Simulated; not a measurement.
# Spin-resolved bands of monolayer CoTeO₄

A single sheet of CoTeO₄, cut from the crystal (space group P2/m), with relaxed atoms (a = 3.091 Å and b = 5.470 Å in the plane). The run ends with a net moment of 3.0 μB a cell. Taken from a PBEsol+U calculation by the program (a plane-wave cutoff of 420 eV and 8 × 6 × 1 k-points). Zero is the highest filled state on the path.

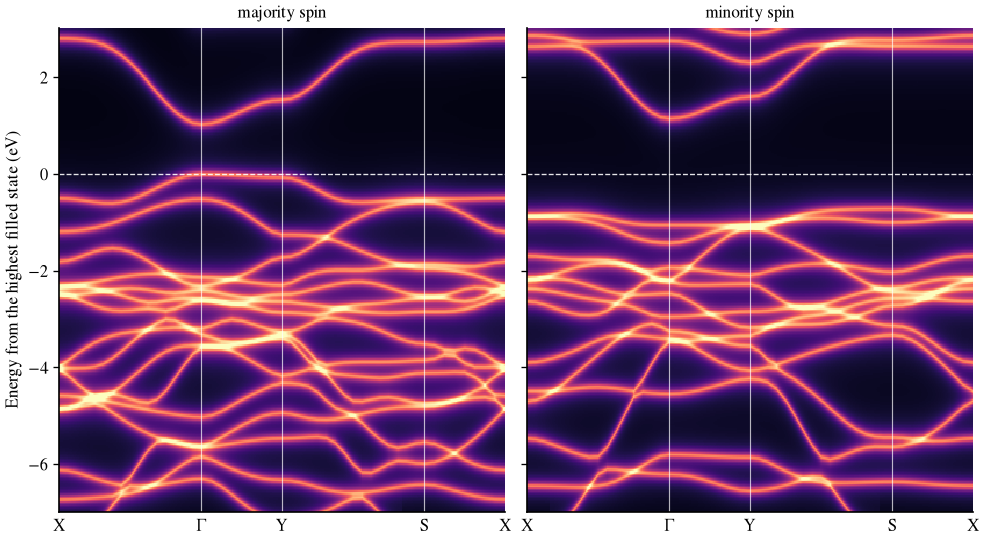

Both spins have a gap on this path: 1.03 eV for the majority, 1.86 eV for the minority. At Γ, 16 majority and 13 minority levels are filled in the window shown. The state was reached from one start with parallel moments; other magnetic orders weren't compared here. For this picture levels are drawn 120 meV wide (full width at half height), and joined by number between the computed points, so a crossing can look like a narrow gap; bright means much weight. Whether CoTeO₄ takes this crystal structure at room conditions isn't tested here. The run has no spin–orbit coupling, which matters for Te.

The run (SCF, states at listed k-points, fields at the nuclei and DOS, PBEsol+U, spin-polarised, CoTeO4, 6 atoms, k-mesh 8×6×1, cutoff 420 eV) took 84 s on 4 threads of Arm Neoverse N1, shared host.
